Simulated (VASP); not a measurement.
# Band structure of GdAl₂ by spin

GdAl₂, cubic, space group Fd3̄m (No. 227); a = 7.876 Å. An r²SCAN+U calculation by VASP (4 × 4 × 4 k-points). The cell of 6 atoms carries a moment of 15.41 μB. Zero is the Fermi level, the same for both spins.

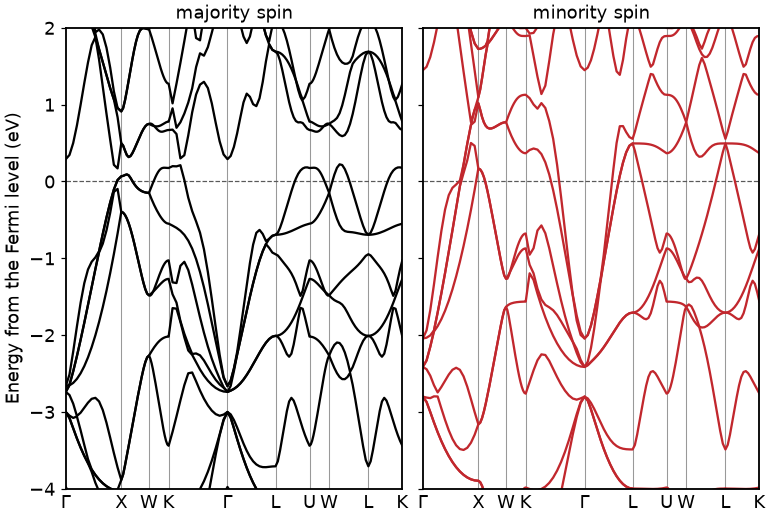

Two majority bands cross the Fermi level. Four minority bands cross the Fermi level. The bands are those of this one magnetic state; whether another order of the moments lies lower isn't tested here. The run says nothing on whether this crystal structure is the stable one.

Run time: 7.1 min on 8 MPI ranks of Intel Xeon 6975P-C (Granite Rapids), shared host (VASP, SCF and bands, r2SCAN+U+rVV10, spin-polarised, GdAl2, 6 atoms, k-mesh 4×4×4, cutoff 450 eV).
